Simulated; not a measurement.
# Si (P6_3/mmc): test of the smearing width in Python

How much does the smearing width move the energy of Si (P6_3/mmc)? The task is a test of the smearing width, for Si (P6_3/mmc).

This is Si in the hcp structure; at room conditions it is diamond.

Program: an electronic-structure code, driven from Python. Level of theory: DFT PBE, plane waves, PAW. These are calculated values, not measurements.

### Step 1. Starting point

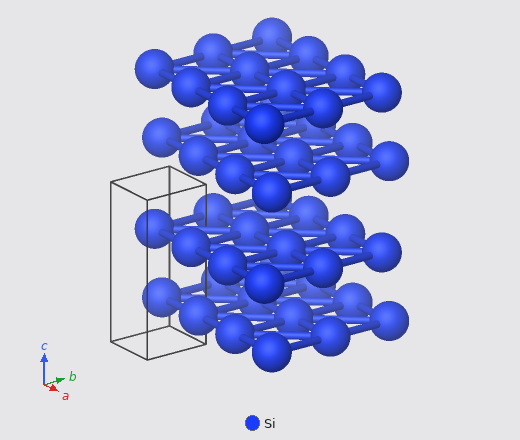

The starting structure, viewed slightly off an axis; silicon blue. 4×3×2 cells are drawn. Atoms on cell faces are repeated.

No structure file is read: the coordinates are typed or built in the script.

### Step 2. The code

smear_si.py reads:

```python
"""How the energy of Si depends on the smearing."""

import csv

import dft as az
from pymatgen.core import Lattice, Structure
from pymatgen.io.ase import AseAtomsAdaptor

params = {
    "kmesh": (14, 14, 7),
    "xc": "PBE",
}

pmg_structure = Structure(
    Lattice([[2.444, 0.0, 0.0], [-1.222, 2.11657, 0.0], [0.0, 0.0, 4.152]]),
    ["Si", "Si"],
    [
        [1 / 3, 2 / 3, 0.25],
        [2 / 3, 1 / 3, 0.75],
    ],
)
system = az.Crystal.from_ase(AseAtomsAdaptor.get_atoms(pmg_structure))

calc = (
    system.calculation()
    .basis(31 * az.Ry)
    .kpoints(mesh=params["kmesh"])  # sampling of the Brillouin zone
    .functional(params["xc"])
)

rows = []
for value in [0.5, 0.3, 0.2, 0.1]:
    summary = calc.occupations("gaussian", width=value).run().report
    rows.append((value, summary["free_energy_ev"] / len(summary["lattice"]["sites"]), summary["n_iterations"], summary["n_kpoints"]))

with open("smear.csv", "w", newline="") as handle:
    writer = csv.writer(handle)
    writer.writerow(["width (eV)", "F/atom (eV)", "iterations", "k-points"])
    writer.writerows([round(v, 5) if isinstance(v, float) else v for v in row] for row in rows)

# differences from the last row
for row in rows[:-1]:
    shift = 1000 * (row[1] - rows[-1][1])
    print(f"{row[0]}: {shift:+.2f} meV/atom" + ("  (within 1 meV)" if abs(shift) < 1 else ""))
```

### Step 3. The calls as engine input

The package turns the script's settings into the engine's input (first run):

```yaml
crystal:
  lattice:
    - [2.444, 0.0, 0.0]
    - [-1.222, 2.11657, 0.0]
    - [0.0, 0.0, 4.152]
  atoms:
    - { symbol: Si, position: [0.33333333333333337, 0.6666666666666666, 0.25] }
    - { symbol: Si, position: [0.6666666666666666, 0.3333333333333333, 0.75] }
basis:
  ecutwfc: 421.77648681281397
kpoints:
  mp_grid:
    grid: [14, 14, 7]
hamiltonian:
  xc: pbe
scf:
  occupations:
    method: gaussian
    width: 0.5
```

### Step 4. Launch

Command:

```
$ python smear_si.py
```

The program printed:

```text
0.5: -21.85 meV/atom
0.3: -7.60 meV/atom
0.2: -3.01 meV/atom
```

Wall time 3.6 s (1 thread of Arm Neoverse V2, shared host); peak memory 0.39 GiB.

File smear.csv afterwards:

```csv
width (eV),F/atom (eV),iterations,k-points
0.5,-634.90142,6,96
0.3,-634.88716,6,96
0.2,-634.88257,6,96
0.1,-634.87957,6,96
```

### Step 5. What changed from run to run

The engine's inputs for the other runs:

Run 2, against run 1:

```diff
@@ -19 +19 @@
-    width: 0.5
+    width: 0.3
```

Run 3, against run 1:

```diff
@@ -19 +19 @@
-    width: 0.5
+    width: 0.2
```

Run 4, against run 1:

```diff
@@ -19 +19 @@
-    width: 0.5
+    width: 0.1
```

### Step 6. Run by run

From the records of these 4 runs:

```tsv
run	width (eV)	energy from run 4 (meV/atom)	the same at zero width (meV/atom)	SCF cycles	CPU time (s)
1	0.5	-21.85	-0.96	6	0.74
2	0.3	-7.60	-0.56	6	0.67
3	0.2	-3.01	-0.35	6	0.67
4	0.1	0.00	0.00	6	0.69
```

Energies are free energies F = E - TS of the smeared occupations. 

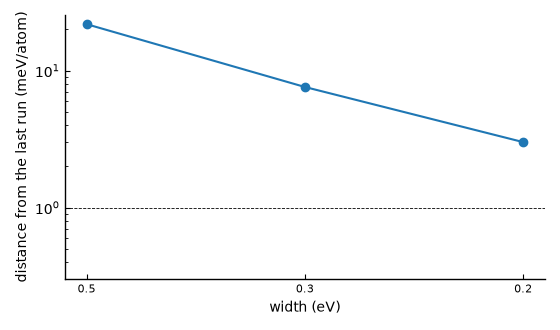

How far each run lies from the last one; the dashed line marks 1 meV/atom.

### Step 7. Results

```
                              quantity           value
                         runs compared               4
       last run but one, from the last  -3.01 meV/atom
within 5 meV/atom of the last run from             0.2
```

Going from 0.1 to 0.5 eV changes F by -21.8 meV an atom. With this scheme F falls roughly as the square of the width; the report's estimate for zero width (energy_sigma0_ev) moves by only -1.0 meV. Notes:
- For a metal this k-point mesh is coarse: on a finer one energies can move by several to tens of meV an atom and pressures by half a GPa or more, differences at one mesh by less.
- The free energy holds a sizeable smearing term, which stands for no physical temperature.
- The narrowest width needs the finest mesh, so the last row is no converged reference.
- This isn't the structure that Si takes at ambient conditions.
